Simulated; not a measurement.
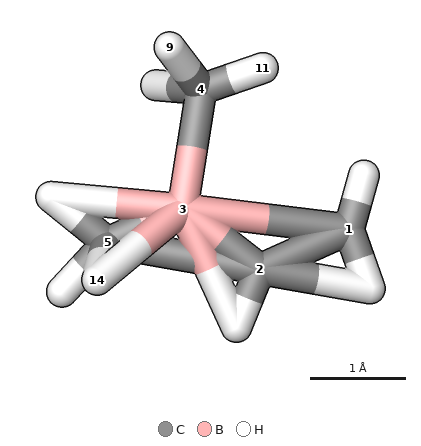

**Figure 1.** The structure as given in the input (stick view, seen on its broad side; atoms are numbered from 1 in the order of the input).

## C4H9B: single-point calculation

C4H9B, computed with RKS r2SCANh/def2-mTZVPP.

Some settings of this run were made unusual or wrong on purpose. The geometry was changed on purpose from one at this level: PBE0-D4/def2-TZVP. Figures and captions count atoms from 1; the log counts them from 0 in places.

### What the program printed
```
Functional definition: r2SCANh
  name "r2SCANh"
  cite "Bursch, Neugebauer, Ehlert & Grimme, J. Chem. Phys. 156, 134105 (2022) doi:10.1063/5.0086040"
  cite "Furness, Kaplan, Ning, Perdew & Sun, J. Phys. Chem. Lett. 11, 8208 (2020) doi:10.1021/acs.jpclett.0c02405"
  cite "Furness, Kaplan, Ning, Perdew & Sun, J. Phys. Chem. Lett. 11, 9248 (2020) doi:10.1021/acs.jpclett.0c03077"
  parent r2scan
  parameter a = 0.1
  parameter k0 = 0.174
  parameter k1 = 0.065
  parameter a1 = 4.9479
  exchange = (1 - a)*r2scan_x(k0 = k0, k1 = k1, a1 = a1) + a*exact_x
  correlation = r2scan_c
1288 factors; integrals over basis functions are off by at most 8.3e-4 eV
mean field evaluation 1: about -4827.2430 eV, gradient 1.5e2 eV
mean field evaluation 2: about -4670.1810 eV, gradient 2.7e2 eV
mean field evaluation 4: about -4869.9750 eV, gradient 1.8e1 eV
mean field evaluation 8: about -4870.6064 eV, gradient 3.8e-1 eV
mean field evaluation 16: about -4870.9300 eV, gradient 2.4e-4 eV
mean field -4870.92996754 eV, -179.0033746721 hartree, gradient 6.5e-5 eV, S^2 0.000000; 0 other end points of the search recorded, 0 dependent functions left out
the calculation of the forces begins
reference -4870.92997904 eV, -179.0033750948 hartree; 19, 19 occupied and 121, 121 virtual orbitals, 1288 factors
Total energy: -4870.92997904 eV, -179.0033750948 hartree
Atom 0 at    -1.551078    -0.410234     0.118430 Å, force    -0.463631    13.871601   -27.152156 eV/Å
Atom 1 at    -0.864840     0.214523    -0.394214 Å, force   -22.533824    -5.188970    25.870558 eV/Å
Atom 2 at     0.130532     0.189446    -0.108473 Å, force   -31.197918   -28.827684    80.834484 eV/Å
Atom 3 at     0.451654    -0.604565     0.863189 Å, force    10.712286     6.403414   -18.919695 eV/Å
Atom 4 at     0.718773     0.440797    -0.695221 Å, force    50.848149     8.042112   -52.323315 eV/Å
Atom 5 at    -1.470563    -0.739940     0.600295 Å, force    11.567368   -50.713191    74.774967 eV/Å
Atom 6 at    -1.998247    -0.176803    -0.307329 Å, force   -45.460691    15.214694   -34.931567 eV/Å
Atom 7 at    -0.876228     0.515889    -0.977377 Å, force    -6.696418    28.552539   -53.320098 eV/Å
Atom 8 at     0.915537    -0.234788     1.389155 Å, force    16.057586    11.940553    15.752497 eV/Å
Atom 9 at     0.926465    -1.062018     0.428878 Å, force    14.161510   -16.621890   -12.204137 eV/Å
Atom 10 at    -0.057964    -0.728029     1.322056 Å, force   -34.435920   -11.109972    29.386612 eV/Å
Atom 11 at     1.450568     0.421500    -0.468581 Å, force    29.498829    -2.475805     9.047382 eV/Å
Atom 12 at     0.958735     0.689391    -1.320746 Å, force    12.262557    11.547696   -38.529611 eV/Å
Atom 13 at     0.640672     1.262805    -0.692221 Å, force    -4.319883    19.364902     1.714080 eV/Å
Dipole moment:     0.274601     0.436209    -0.224696 e Å
```

The run was set up as follows.

### Input file
```yaml
crystal:
  periodic: [false, false, false]
  atoms:
    - {symbol: C, position_ang: [-1.551078, -0.410234, 0.118430]}
    - {symbol: C, position_ang: [-0.864840, 0.214523, -0.394214]}
    - {symbol: B, position_ang: [0.130532, 0.189446, -0.108473]}
    - {symbol: C, position_ang: [0.451654, -0.604565, 0.863189]}
    - {symbol: C, position_ang: [0.718773, 0.440797, -0.695221]}
    - {symbol: H, position_ang: [-1.470563, -0.739940, 0.600295]}
    - {symbol: H, position_ang: [-1.998247, -0.176803, -0.307329]}
    - {symbol: H, position_ang: [-0.876228, 0.515889, -0.977377]}
    - {symbol: H, position_ang: [0.915537, -0.234788, 1.389155]}
    - {symbol: H, position_ang: [0.926465, -1.062018, 0.428878]}
    - {symbol: H, position_ang: [-0.057964, -0.728029, 1.322056]}
    - {symbol: H, position_ang: [1.450568, 0.421500, -0.468581]}
    - {symbol: H, position_ang: [0.958735, 0.689391, -1.320746]}
    - {symbol: H, position_ang: [0.640672, 1.262805, -0.692221]}
basis:
  gaussian: {orbitals: def2-mTZVPP}
hamiltonian: {xc: {name: r2SCANh}}
output: {forces: true}
```

Run as:
```bash
dft run in.yaml --threads 4 --pin off --events-out ev --progress --plain --max-ram 10444MiB
```

### What the run reported

| quantity | value |
| --- | --- |
| outcome | converged |
| total energy | −4870.9300 eV |
| SCF solution under orbital rotations | stable |
| largest force (length of the vector) | 91.316 eV/Å |
| dipole moment | 2.70 D |
| hardware | 4 threads of Arm Neoverse V2, 23 GiB of memory available, shared host |
| wall time | 3.7 s (CPU time 13 s) |
| peak memory | 0.54 GiB |

The input was spoiled on purpose: squeeze. The run converged all the same; its numbers are those of the faulty input and shouldn't be used.
